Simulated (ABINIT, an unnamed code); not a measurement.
# Cu2O (Cuprite): Bethe-Salpeter spectra with ABINIT, part 3 of 3

Wanted: excitons and ε₂ of Cu2O (Cuprite), with cost.

ABINIT 10.8.3 and the unnamed code; LDA and many-body steps on it, plane waves. Known limits of the many-body steps: not at the basis limit; d shell near the gap, gap tends to lie low; coarse k mesh; bindings not settled in the k mesh.

So far. Step 9 (Empty states on the mesh, 6×6×6 mesh, 62 bands): On this mesh the gap is 0.556 eV.

The database entry behind the starting cell differs from later determinations by our own check (0.1 to 0.3 % short, probably kX units), so it need not match the best structure at ambient conditions.

In doubt: a PseudoDojo file used here is known to give poor structures and forces (steps 2, 3, 4, 6, 7, 8, 9, 10), which bears on pressures, cells, forces and phonons.

## Step 11: Negative scissors

Level of this step: Bethe-Salpeter equation on LDA with a scissors shift, plane waves, norm-conserving pseudopotentials (ABINIT).

File run.abi:

```
acell 3*1.0 Angstrom
rprim 
  4.260000000000 0.000000000000 0.000000000000
  0.000000000000 4.260000000000 0.000000000000
  0.000000000000 0.000000000000 4.260000000000
ntypat 2
znucl 29 8
natom 6
typat 1 1 1 1 2 2
xred 
  0.250000000000 0.250000000000 0.250000000000
  0.250000000000 0.750000000000 0.750000000000
  0.750000000000 0.750000000000 0.250000000000
  0.750000000000 0.250000000000 0.750000000000
  0.000000000000 0.000000000000 0.000000000000
  0.500000000000 0.500000000000 0.500000000000
pp_dirpath "pseudos"
pseudos "Cu.upf, O.upf"
ecut 38
ngkpt 4 4 4
nshiftk 1
shiftk 0 0 0
kptopt 1
chksymbreak 0
istwfk *1
occopt 1
irdwfk 1
optdriver 99
bs_calctype 1
mbpt_sciss -3.0 eV
bs_loband 42
nband 47
bs_exchange_term 1
bs_coulomb_term 11
bs_coupling 0
bs_algorithm 1
bs_freq_mesh 0 1 0.05 eV
zcut 0.15 eV
ecuteps 4
ecutwfn 19
inclvkb 2
irdscr 1
indata_prefix "in"
outdata_prefix "out"
tmpdata_prefix "tmp"
```

Started as:

```console
$ OMP_NUM_THREADS=1 mpirun -n 16 abinit run.abi > log
```

Numbers of over 12 decimals in the logs are rounded to 6 here.

The program printed:

```text
.Version 10.8.3 of ABINIT. v10.8.2 released Aug 2026.

 Symmetries : space group Pn -3 m (#224); Bravais cP (primitive cubic)
================================================================================
 Values of the parameters that define the memory need of the present run
     intxc =       0    ionmov =       0      iscf =       7    lmnmax =       6
     lnmax =       6     mgfft =      32  mpssoang =       3    mqgrid =    3001
     natom =       6  nloc_mem =       1    nspden =       1   nspinor =       1
    nsppol =       1      nsym =      48    n1xccc =    2501    ntypat =       2
    occopt =       1   xclevel =       1
-    mband =          47        mffmem =           1         mkmem =           1
       mpw =        2103          nfft =       32768          nkpt =          10
================================================================================
  Rough estimation (10% accuracy) of disk space for files :
================================================================================

--------------------------------------------------------------------------------
------------- Echo of variables that govern the present computation ------------
--------------------------------------------------------------------------------
 -outvars: echo values of preprocessed input variables --------
            acell      1.8897261259E+00  1.8897261259E+00  1.8897261259E+00 Bohr

     bs_algorithm           1
     bs_freq_mesh      0.00000000E+00  3.67493222E-02  1.83746611E-03 Hartree
        bs_loband          42
      chksymbreak           0
             ecut      1.90000000E+01 Hartree
          ecuteps      4.00000000E+00 Hartree
          ecutwfn      1.90000000E+01 Hartree
-          fftalg         312
           irdscr           1
[...]
q = (  0.000000  1.281234  0.000000) [r.l.u.]
 q = (  0.000000  0.000000  1.281234) [r.l.u.]
 q = (  1.281234  0.000000  0.000000) [r.l.u.]
 q = (  0.000000  1.281234  0.000000) [r.l.u.]
 q = (  0.000000  0.000000  1.281234) [r.l.u.]
 Number of electrons calculated from density =   87.2543; Expected =   88.0000
 average of density, n =  0.167248
 r_s =    1.1259
 omega_plasma =   39.4490 [eV]

. Writing resonant excitonic Hamiltonian on file out_BSR; file size=   0.00 [Gb].
 Direct diagonalization of the resonant excitonic Hamiltonian, Matrix size= 576
. Using LAPACK sequential version.
 Excitonic eigenvalues in eV up to n=   32
****************************************-934.15867-879.59279-814.28141-781.69231
-748.04133-731.25742-697.11097-672.58384-653.34636-636.99099-618.20690-595.93017
-580.91930-567.31895-551.23293-534.50500-515.37353-510.15854-495.45459-477.64142
-468.54903-453.52046-448.21707-432.42430-431.42896-413.82003-401.59124-390.41178

 First excitonic eigenvalue= ******* [eV]
 Last  excitonic eigenvalue= 1916.28 [eV]

 GW  direct gap       0.00  0.00 [eV]
 EXC direct gap       0.00  0.00 [eV]
 EXC binding energy  -0.00  0.00 [eV]

 Excitonic eigenvalues up to the GW energy gap [eV]

 Macroscopic dielectric function:
 omega [eV] <KS_RPA_nlf>  <GW_RPA_nlf>  <BSE>
   0.0000   7.8605   0.0000  -8.5599   0.0000  11.0993   0.0000
   0.0500   7.8664   0.0376  -8.2443  -2.3360  10.8470   1.5733
   0.1000   7.8843   0.0759  -7.2947  -4.5711  10.2267   2.8871
[...]
0.4000   8.2733   0.3638   4.1044  -3.2104   5.3866   7.2200
   0.4500   8.3955   0.4326   4.0385  -1.7002   4.0503   7.6193

 Writing KS-RPA macroscopic dielectric function without local fields to file: out_RPA_NLF_MDF
 Writing GW-RPA macroscopic dielectric function without local fields to file: out_GW_NLF_MDF
 Writing EXC Macroscopic dielectric function to file: out_EXC_MDF

--- !ERROR
message: |
    The integral of the imaginary of dielectric function is negative !!!

--- !ERROR
message: |
    The integral of the imaginary of dielectric function is negative !!!

--- from the log ---
The integral of the imaginary of dielectric function is negative !!!
```

The run stopped with an error.

The program's words: The integral of the imaginary of dielectric function is negative !!!

The fault put into this input: negative scissors.

## Step 12: The runs together

```
                           run   mesh  transitions  broadening (eV)  direct gap (eV)  lowest state (eV)  binding (eV)  mesh cell's term (eV)  tallest peak (eV)  height
               model screening  4×4×4         2304             0.15            1.364                  -             -                  0.263               3.25    15.4
        shifted k mesh (4×4×4)  4×4×4         6912             0.15            1.472                  -             -                  0.263               3.40    16.3
denser, shifted k mesh (6×6×6)  6×6×6         6480             0.15            1.412                  -             -                  0.175               3.40    13.8
```

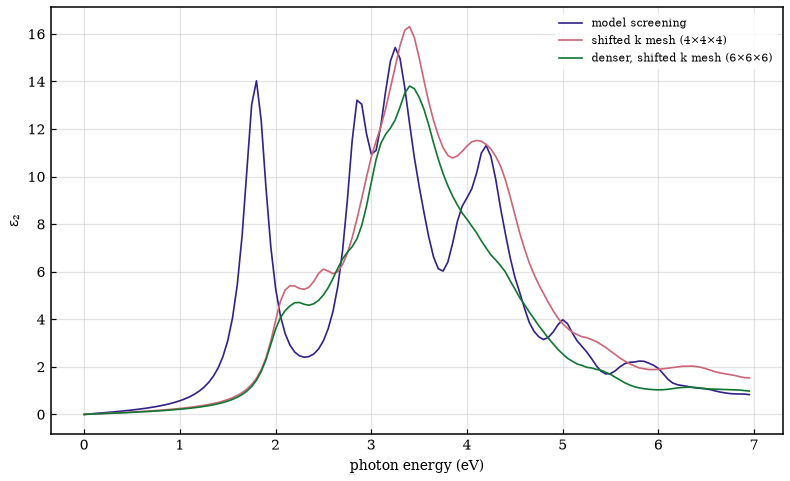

The spectra of the runs.

## Step 13: Summary of results

```
model screening                : tallest peak 3.2 eV
shifted k mesh (4×4×4)         : tallest peak 3.4 eV
denser, shifted k mesh (6×6×6) : tallest peak 3.4 eV
```

**Reading.** Shifted k mesh (4×4×4), against «model screening (4×4×4)»: the tallest peak goes from 3.25 eV to 3.40 eV (keys changed: shiftk, kptopt, bs_loband and ecuteps). Denser, shifted k mesh (6×6×6), against «shifted k mesh (4×4×4)»: the tallest peak stays (keys changed: ngkpt, bs_loband and the band window). A rigid shift treats all transitions alike. In the G0W0 table the openings from the upper filled bands to the empty bands at the same k run from +0.27 to +0.86 eV (median +0.27), where the shift is +0.86 eV, so peaks stand off by such differences. Lines within a few meV of each other can be one level split by numerical noise, or distinct levels. Screening is static and electronic alone, and only transitions inside the band window count. A d shell, filled or nearly so, lies near the gap. One-shot GW converges very slowly in bands there, not always from below, and on a semilocal start the gap tends to come out low; starts rich in exact exchange can overshoot instead.

[Paths, hosts, dates, memory and timing lines, banners, echoed tables and standing remarks are left out of the program output.]

[Logs are printed without paths, hosts, clocks, repeated set-up lines and the standing remarks that a program may print on its own settings, such as how far it seeks lower states.]

[Runs of the session that timed out or met a known fault of the program may be left out.]

[Hosts, paths, dates, database ids (printed as entryN), source tags and the programs' standing remarks are cut or masked in the printed files.]

[G0W0 gaps are taken among the corrected bands and points alone; a level outside them can change the order at an edge.]

[Where the unnamed code stands beside ABINIT at settings called matched, ABINIT's density can come from a denser mesh and the files from another edition; pairs whose starting gaps differed by over 0.03 eV were left out, so agreement reads better than it is.]
